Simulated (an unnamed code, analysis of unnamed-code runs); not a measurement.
# F_i (4-fold void) (0) in a 64-atom cell of KPF6 (R-3), part 2 of 2

Aim: the structure, spin and electronic states of F_i (4-fold void) in KPF6 (R-3) with charge 0. The model is a cell of 64 host atoms with 1 F put in.

unnamed code; plane-wave PAW DFT, PBEsol; relaxation and single points of a defect supercell.

So far: Starting point; Relaxation, PBEsol.

### Step 2. Relaxation, PBEsol (continued)

Level of this step: plane-wave PAW DFT, PBEsol; relaxation of all atoms of a defect supercell; PAW set soft_1 (unnamed code).

The steps of the relaxation (22 of 52):

```csv
step,energy less that of the first step (eV),largest force component (eV/Å)
1,0.0000,5.3818
3,-3.2273,0.8077
6,-3.3941,0.4965
8,-3.5106,0.1324
11,-3.5200,0.0664
13,-3.5186,0.0981
16,-3.5231,0.0148
18,-3.5234,0.0175
20,-3.5235,0.0169
23,-3.5236,0.0183
25,-3.5238,0.0346
28,-3.5244,0.0394
30,-3.5277,0.1094
33,-3.5397,0.0832
35,-3.5606,0.1580
37,-3.6128,0.3648
40,-3.6661,0.1968
42,-3.6760,0.0438
45,-3.6793,0.0519
47,-3.6800,0.0278
50,-3.6804,0.0227
52,-3.6806,0.0072
```

Relaxation steps 6, 13, 21 were tried and not accepted.

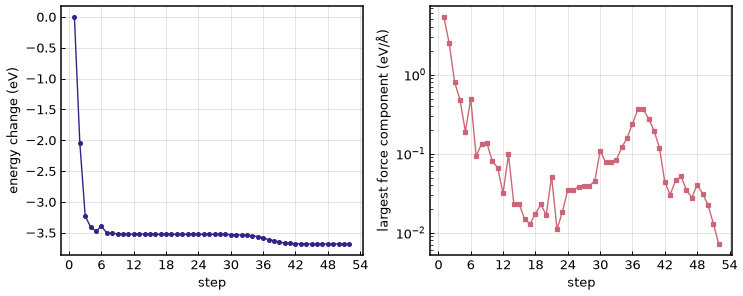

Energy and largest force along the relaxation.

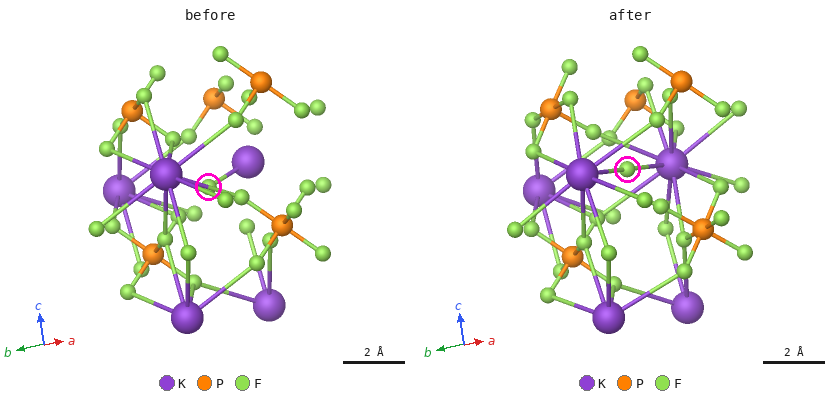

Before and after: the atoms that start within 5 Å of the centre. F65, which moves most, is ringed if it is among them. Bonds to atoms that aren't drawn are left out.

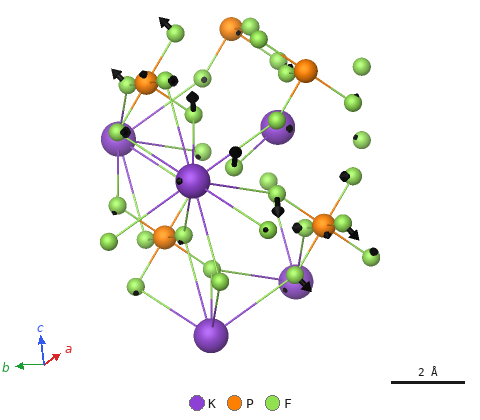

Displacements in the relaxation from the typed sites near the centre, exaggerated, the mean shift taken out; the longest in the cell stands for 1.02 Å. Bonds to atoms that aren't drawn are left out.

The atoms that moved most (Å, from the sites as typed, ahead of the random displacement, the mean shift of all atoms taken out):

```csv
atom,dx,dy,dz,length
F65,-0.143,-0.985,-0.242,1.024
F5,0.219,0.166,0.594,0.654
F40,-0.212,-0.140,-0.589,0.641
F47,0.168,0.118,-0.302,0.365
F54,0.158,0.109,-0.306,0.361
F11,-0.162,-0.089,0.309,0.361
F20,-0.151,-0.079,0.312,0.355
F55,0.255,0.192,0.057,0.324
```

The largest force component ends at 0.0072 eV/Å, within the tolerance of 0.01 eV/Å. The energy fell by 3.68 eV, counted from the randomly displaced start.

Neighbours of F65 at the end:

```csv
atom,distance (Å)
F40,2.072
F5,2.075
K1,2.555
K33,2.555
F38,2.787
F4,2.788
F3,2.845
F39,2.846
```

### Step 3. Levels and charges at this geometry

This run also reports how far each state near the gap is spread, and the spin density at the nuclei.

The input, q0_M1.point/input.yaml:

```yaml
crystal:
  checkpoint: "../q0_M1.relax_smeared.run"
  host: checkpoint
basis:
  ecutwfc: 420
  xc_grid: 2
hamiltonian:
  xc: pbesol
  pseudopotentials: { kind: paw, paw: { folder: soft_1 }, xc_functional: pbe }
kpoints:
  mp_grid: { grid: [1, 1, 1] }
magnetization:
  spin_polarized: true
  initial_magnetization: 1
  spin_locking: { lock_magnetization: hard }
scf:
  occupations: { method: fermi_dirac, width: 0.01 }
  max_iter: 60
output:
  forces: true
  eigenvalues: true
  charged_corrections:
    epsilon: [1.89, 1.89, 1.92]
    static_epsilon: [7.5, 7.5, 5.15]
    defect_position: [0.06674, 0.29668, 0.188076]
  eigenstates: { localisation: true }
  populations: true
  efg: {}
  band_densities: [{ bands: [v1, v1] }, { bands: [c1, c1] }]
  write_density: true
  write_potential: true
  volumetric_format: npy
checkpoint:
  read: "../q0_M1.relax_smeared.run"
  write: "../q0_M1.point.run"
  compress: false
  write_wavefunctions: false
  write_every: 100000
```

On the command line:

```bash
> dft run input.yaml --threads 4 --pin off --max-ram 11304MiB --backend cpu --events-out ev --progress --plain --runs-dir out
```

Numbers of over 12 decimals in the logs are rounded to 6 here.

The log of the run:

```text
[...]
crystal.checkpoint: the structure is that of <dir>, a `relax` run, at its step 52: its result, under pbesol at a charge of 0 e; 65 atoms read, 0 with a starting moment; crystal.structure_sha256 for this input is
[...]
Crystal: 65 atoms, lattice volume = 870.512 Å³
Basis set: ecut = 420 eV, 16965 PW (Γ), exchange–correlation on 144×144×144 points (8 copies of the dense FFT grid, shifted against one another)
Bands: 293, of which v1, the nominal top of the filled ones, is band 228 counted from 1 (227 counted from 0)
Symmetry: 1 space group operations
[...]
k-points: 1
[...]
Stability of the state it starts from, as read at its close in the collinear treatment: not read negative (Ritz values of 1 − χ₀K, real part plus size of imaginary part, from 0.94 to 1.0, by its mixing steps under no symmetry); [...]
Starting moments: Σ|m| = 1 μB on 65 of 65 sites; this step starts from the density that it was given
[...]
SCF iter   1: F=—  HF=-57314.110468 eV  |F-HF|=—  |Δ(HF+E_count)|=         —  Δρ=6.37e-7 (↑4.47e-7 ↓6.37e-7)  dr2=7.50e-9  dr2_m=4.18e-10  M=1.000 μB ∫|m|=1.087 μB  β_m=0.30  ethr=5.23e-12  ⟨swp⟩=5.0  Hψ=1426  notcnv=0
[...]
SCF iter   2: F=-57314.110468 eV  HF=-57314.110468 eV  |F-HF|=3.16e-9  |Δ(HF+E_count)|=   1.61e-9  Δρ=3.42e-7 (↑3.05e-7 ↓3.42e-7)  dr2=3.44e-9  dr2_m=1.30e-10  M=1.000 μB ∫|m|=1.087 μB  ethr=1.65e-12  ⟨swp⟩=8.0  Hψ=2908  notcnv=0
SCF 1 converged in 2 iterations: F = -57314.110468 eV  dr2 = 3.44e-9
[...]
SCF converged after 2 iterations
[...]
Magnetization: 1.0000 μB (228.0000 up, 227.0000 down)
Absolute magnetization: 1.0886 μB (∫|ρ↑−ρ↓|, with the PAW one-centre terms)
[...]
Per-site moments (μB) at R_I (Å): [(-0.00064036, 1.053821), (-8.50559469177094e-5, 0.664426), (0.000139871, 0.668487), [... 62 left out ...]
Free energy (F): -57314.110468 eV
[...]
Internal energy: -57314.110468 eV  (E = F + TS)
E sigma→0 (E₀):  -57314.110468 eV
Fermi energy:    1.438940 (↑ 4.223332, ↓ 1.438940) eV
[...]
--- Forces (eV/Å), atoms counted from 1 ---
  atom   1  K      0.00053816    -0.00099036    -0.00036425
  atom   2  P     -0.00620990    -0.00605923    -0.00278067
  atom   3  F     -0.00074373    -0.00074729     0.00246735
  [... 1 atom left out ...]
  atom   5  F     -0.00046630     0.00071744     0.00081017
  [... 6 atoms left out ...]
  atom  12  F      0.00418203     0.00003994     0.00142455
  [... 5 atoms left out ...]
  atom  18  P      0.00298677     0.00044640    -0.00475745
  atom  19  F     -0.00079449     0.00241232    -0.00075006
  [... 18 atoms left out ...]
  atom  38  F     -0.00070633     0.00159774     0.00235350
  [... 1 atom left out ...]
  atom  40  F      0.00126738     0.00408479     0.00087778
  [... 24 atoms left out ...]
  atom  65  F      0.00012189    -0.00167291     0.00085135
  max |Σ_I F_I| component: 3.81e-5 eV/Å
--- PAW observables at the nuclei: V_zz in 10²¹ V/m², potentials from the cell's mean, atoms counted from 1 ---
  atom   1  K  V_zz =    -1.755354   η = 0.0863   by run symmetry: allowed
            electrostatic potential = -2063.817614 V   contact ρ = 34983.511246 e/Å³   contact ρ_s (e/Å³): all electrons -0.026883, valence -0.026922
  atom   2  P  V_zz =    +0.339231   η = 0.4630   by run symmetry: allowed
[...]
atom   3  F  V_zz =   +19.111038   η = 0.0876   by run symmetry: allowed
[...]
atom   5  F  V_zz =   +17.728996   η = 0.4793   by run symmetry: allowed
[...]
atom  12  F  V_zz =   +19.065729   η = 0.0593   by run symmetry: allowed
[...]
atom  18  P  V_zz =    +0.234775   η = 0.5726   by run symmetry: allowed
[...]
atom  19  F  V_zz =   +19.074416   η = 0.0698   by run symmetry: allowed
[...]
atom  38  F  V_zz =   +19.111419   η = 0.0887   by run symmetry: allowed
[...]
atom  40  F  V_zz =   +17.698222   η = 0.4873   by run symmetry: allowed
[...]
atom  65  F  V_zz =   +36.240973   η = 0.1159   by run symmetry: allowed
[...]
--- Band table (eV) ---
[...]
--- Löwdin populations: 65 sites ---
  site symbol       q [e]    m [muB]
     0      K      8.1640    -0.0009
     1      P      2.6338    -0.0016
     2      F      7.4510     0.0003
  [... 1 atom left out ...]
     4      F      7.3649     0.1297
  [... 6 atoms left out ...]
    11      F      7.4457    -0.0004
  [... 5 atoms left out ...]
    17      P      2.6368    -0.0001
    18      F      7.4481    -0.0005
  [... 18 atoms left out ...]
    37      F      7.4510     0.0002
  [... 1 atom left out ...]
    39      F      7.3639     0.1316
  [... 24 atoms left out ...]
    64      F      7.2383     0.7052
  spilling = 0.008304 (of n_electrons = 455.000000)
--- Band densities, each state counted as filled ---
  window                                       electrons  max residual (eV)  cut levels
  bands: [v1, v1]                    1.000000 + 1.000000             4.0e-5           0
  bands: [c1, c1]                    1.000000 + 1.000000             1.7e-5           0
```

Run time: 18 s. Hardware: 4 threads of Arm Neoverse V2, shared host; peak memory 1.5 GiB; 54 s of CPU time.

From eigenstates.tsv, first k-point; energies on the run's zero. The participation number counts the atoms that a state is spread over, of 65; bands count from 0.

```csv
spin,band,energy (eV),occupation,participation,largest share on,share
down,221,0.383,1.00,15.1,F3,0.09
down,222,0.399,1.00,11.7,F65,0.21
down,223,0.407,1.00,35.0,F53,0.05
down,224,0.495,1.00,15.3,F3,0.10
down,225,0.583,1.00,26.2,F27,0.06
down,226,0.761,1.00,1.6,F65,0.78
down,227,2.117,0.00,2.1,F65,0.67
down,228,7.873,0.00,62.9,P34,0.02
down,229,9.412,0.00,27.2,P58,0.07
down,230,9.491,0.00,46.4,P34,0.05
down,231,9.513,0.00,21.9,P50,0.11
up,222,0.379,1.00,18.9,F21,0.08
up,223,0.381,1.00,15.1,F39,0.11
up,224,0.405,1.00,36.2,F53,0.04
up,225,0.477,1.00,18.6,F63,0.08
up,226,0.520,1.00,10.0,F65,0.19
up,227,0.578,1.00,26.0,F27,0.06
up,228,7.869,0.00,63.0,P34,0.02
up,229,9.396,0.00,27.0,P2,0.08
up,230,9.485,0.00,46.4,P34,0.05
up,231,9.513,0.00,22.0,P50,0.11
up,232,9.635,0.00,26.0,P58,0.08
```

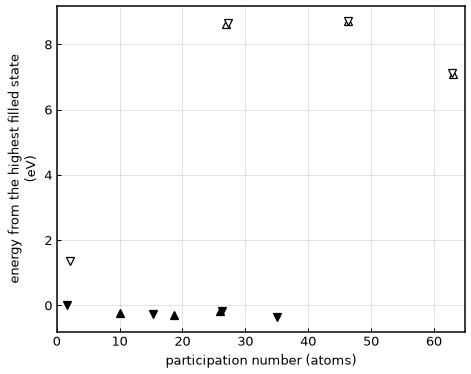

States next to the filling edge at the first k-point: energy against spread. Filled marks are occupied, open marks empty; triangles up and down are the spins.

Under PBEsol at the zone centre alone, the highest filled state is spin down, spread over 2 of 65 atoms, and the lowest empty one, 1.36 eV above it, is spin down, spread over 2 of 65 atoms.

Löwdin populations of the atoms near the centre, and their excess over far atoms of the same element, which can also hold differences between inequivalent host sites (the log counts sites from 0):

```csv
atom,distance from the centre (Å),electrons,excess
F65,1.02,7.238,-0.217
F3,1.94,7.451,-0.004
K1,2.05,8.164,0.004
F5,2.21,7.365,-0.090
F40,2.41,7.364,-0.091
F38,2.46,7.451,-0.004
F12,2.49,7.446,-0.010
P18,2.99,2.637,0.000
```

The largest moments in the atoms' spheres: F65 0.67, F40 0.13, F5 0.12, F54 0.01, F20 0.01, F47 0.01 μB.

Isotropic hyperfine couplings from the contact spin densities (Fermi contact term with core polarisation, no dipolar part), the largest:

```csv
atom,isotope,distance from the centre (Å),contact spin density (e/Å³),A (MHz)
F40,19F,2.41,0.542,337.8
F5,19F,2.21,0.537,335.0
F65,19F,1.02,0.152,94.9
F54,19F,4.45,0.0102,6.3
F20,19F,4.11,0.00989,6.2
P2,31P,3.23,-0.0216,-5.8
P26,31P,3.63,-0.0209,-5.6
F12,19F,2.49,-0.00723,-4.5
F46,19F,3.79,-0.00713,-4.4
F11,19F,4.45,0.00656,4.1
```

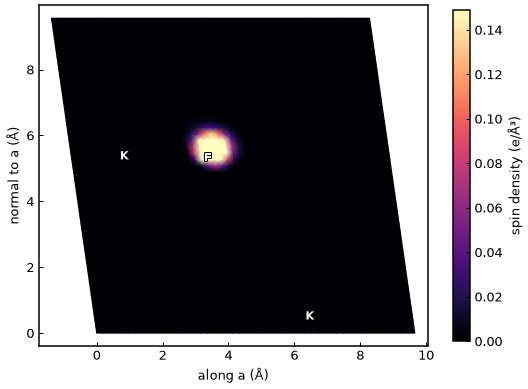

Spin density in the ac plane at fractional y = 0.297, through the centre, with atoms of K and F within 0.45 Å of it.

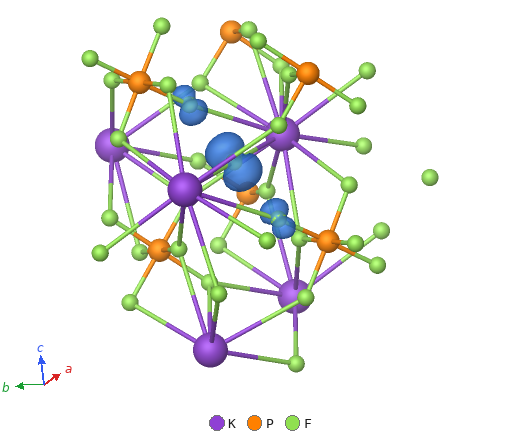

Surface of spin density = 0.11 e/Å³, which holds about 70 % of the integral of its size. Atoms within 5.5 Å of the centre are drawn. Bonds to atoms that aren't drawn are left out.

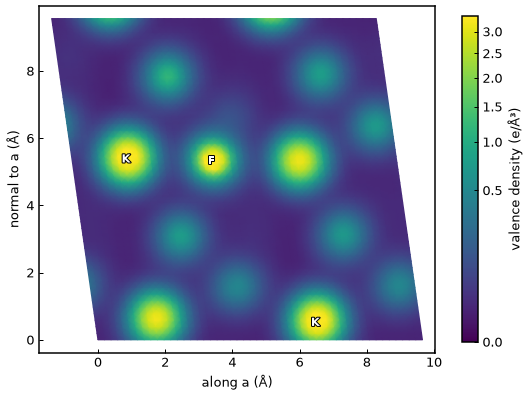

Valence density in the ac plane at fractional y = 0.297, through the centre, with atoms of K and F within 0.45 Å of it. It is the smooth field of the valence electrons, not physical close to the nuclei. The colour scale is stretched toward low values.

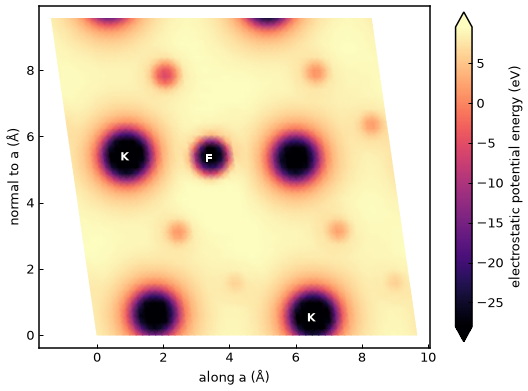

Electrostatic potential energy in the ac plane at fractional y = 0.297, through the centre, with atoms of K and F within 0.45 Å of it. With pseudopotentials it is smooth inside the atoms' cores, unlike the true potential.

### Step 4. Results

```json
{
 "charge": "0",
 "total moment": "1.00 μB, locked in the input",
 "energy gained in the first finished relaxation of this state as set up": "3.68 eV, from the start as set up",
 "largest displacement from the places given at the start": "1.02 Å",
 "neighbours of F65": "F 2.07, F 2.08, K 2.55, K 2.55, F 2.79, F 2.79, F 2.84, F 2.85 Å",
 "highest filled state at the first k-point": "spin down, spread over 2 of 65 atoms",
 "lowest empty state at the first k-point": "1.36 eV above it, spin down, spread over 2 of 65 atoms",
 "largest moment in an atom's sphere": "0.67 μB on F65",
 "largest contact hyperfine coupling": "338 MHz (19F, F40)"
}
```

In words: At charge 0 the cell relaxes by 3.68 eV from its start (a figure that depends in part on that start) in its first finished relaxation; after the last one (PBEsol) atoms stand up to 1.02 Å from the places given at the start; at the first k-point the highest filled state is spread over 2 of 65 atoms and the lowest empty one lies 1.36 eV above it. The energy fell by 3.681 eV from the randomly displaced start; against the sites as typed, F65 ends farthest off, by 1.02 Å, once the mean shift is taken out. F65 ends 1.02 Å from where it was put, so the defect's name tells the start alone. What this leaves open: sampling at the zone centre alone can move energies of charged and open-shell states by tenths of an eV or more in cells of this size; PBEsol makes the gap too small and tends to spread out bound carriers.

[Logs are printed without paths, hosts, clocks, repeated set-up lines and the standing remarks that a program may print on its own settings, such as how far it seeks lower states.]

[Hosts, paths, dates, database ids (printed as entryN), source tags and the programs' standing remarks are cut or masked in the printed files.]

[A defect's name tells the site on which it was built; relaxed atoms can leave that site.]

[For some hosts the program warned that the k-mesh of the response run may be too coarse for force constants and the static dielectric constant; such warnings are not shown here.]
